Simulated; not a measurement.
In doubt: one-shot GW on d or f shells is unsure, so the values of those runs are not to be relied on.

FeS2 (Pa-3), computed twice by G0W0.

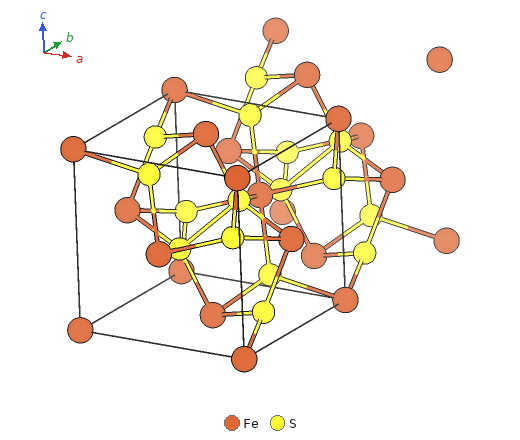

The structure (iron orange, sulfur yellow). Bonds to atoms that aren't drawn are left out. 1×2×1 cells are drawn. Some periodic images of atoms are drawn too.

```
Fe S
1.0
     5.41780    0.00000    0.00000
     0.00000    5.41780    0.00000
     0.00000    0.00000    5.41780
Fe S
4 8
Direct
  0.00000 0.00000 0.00000
  0.50000 0.00000 0.50000
  0.50000 0.50000 0.00000
  0.00000 0.50000 0.50000
  0.38482 0.38482 0.38482
  0.11518 0.61518 0.88482
  0.88482 0.11518 0.61518
  0.61518 0.88482 0.11518
  0.61518 0.61518 0.61518
  0.88482 0.38482 0.11518
  0.11518 0.88482 0.38482
  0.38482 0.11518 0.88482
```

The cell and positions come from the Crystallography Open Database and are kept as given unless a step says otherwise.

The first (start PBE, 4×4×4 mesh, 535 empty bands, screening to 130 eV, hard PAW files; 1 × NVIDIA GB200 (shared by 2 runs) with 16 threads of Arm Neoverse V2, shared host) gave, on its mesh: starting gap 0.61 eV, G0W0 gap 0.10 eV, RPA ε∞ (mean) 19.96, 20 s.

The second gave: starting gap 0.61 eV, G0W0 gap 0.21 eV, RPA ε∞ (mean) 19.90, 3.2 min.

Q: What was changed in the input? Choose among start, files, mesh, bands and cutoff, frequency model or another key.

Changed: empty bands from 535 to 2164 and screening cutoff (eV) from 130.0 to 330.0. The starting gap stayed, which rules out the functional and points to the GW step. Other changes could give like numbers; this is the one that was made.

Limits: not at the basis limit; no spin polarisation; d states lean on the start; coarse k mesh.

[Paths, hosts, dates, memory and timing lines, banners, echoed tables and standing remarks are left out of the program output.]

[Logs are printed without paths, hosts, clocks, repeated set-up lines and the standing remarks that a program may print on its own settings, such as how far it seeks lower states.]

[Runs of the session that timed out or met a known fault of the program may be left out.]

[Cells called generated may have been cut or substituted from an entry of the Crystallography Open Database or the Materials Project.]

[Hosts, paths, dates, database ids (printed as entryN), source tags and the programs' standing remarks are cut or masked in the printed files.]
